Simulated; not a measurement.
# How electrons decay in NaHF₂

NaHF₂ in the monoclinic space group C2; a = 5.068 Å, b = 5.723 Å, c = 3.244 Å and β = 99.2°. The states were computed for this cell by PBE. Shown are waves along the normal of the (100) plane, without any component across it: on the right those that travel, on the left how fast the others decay. Energies count from the highest filled level.

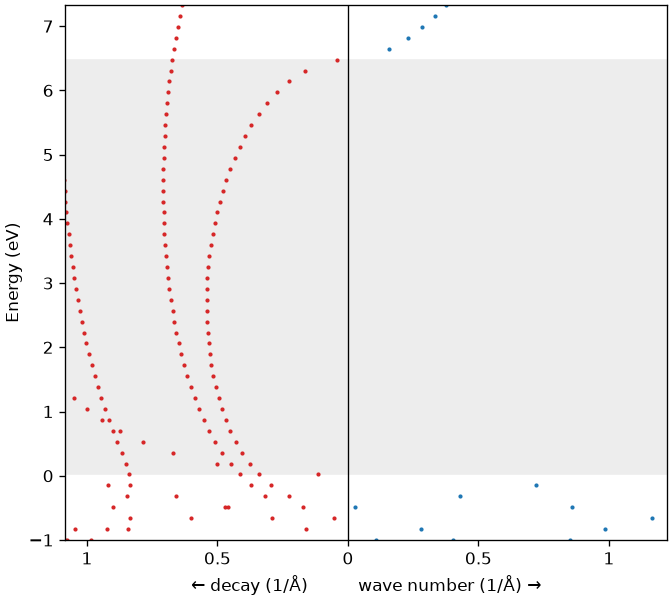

In the shaded range no wave travels along this direction; there every state dies off. The slowest one falls off by a factor e over 1.8 Å where it decays the fastest, 2.7 eV above the lower edge of that range. The chance to tunnel goes with the square of the amplitude: a layer 1.0 nm thick passes of the order of exp(−2 × 0.54 × 10) = 2 × 10⁻⁵ of the waves at that energy. PBE makes the gap too small as a rule, and with it the decay. The run says nothing on whether this crystal structure is the stable one.

The run (SCF and transmission, PBE, NaHF2, 4 atoms, k-mesh 7×9×9, cutoff 420 eV) took 17 s on 2 threads of Intel Xeon 6975P-C (Granite Rapids), shared host.
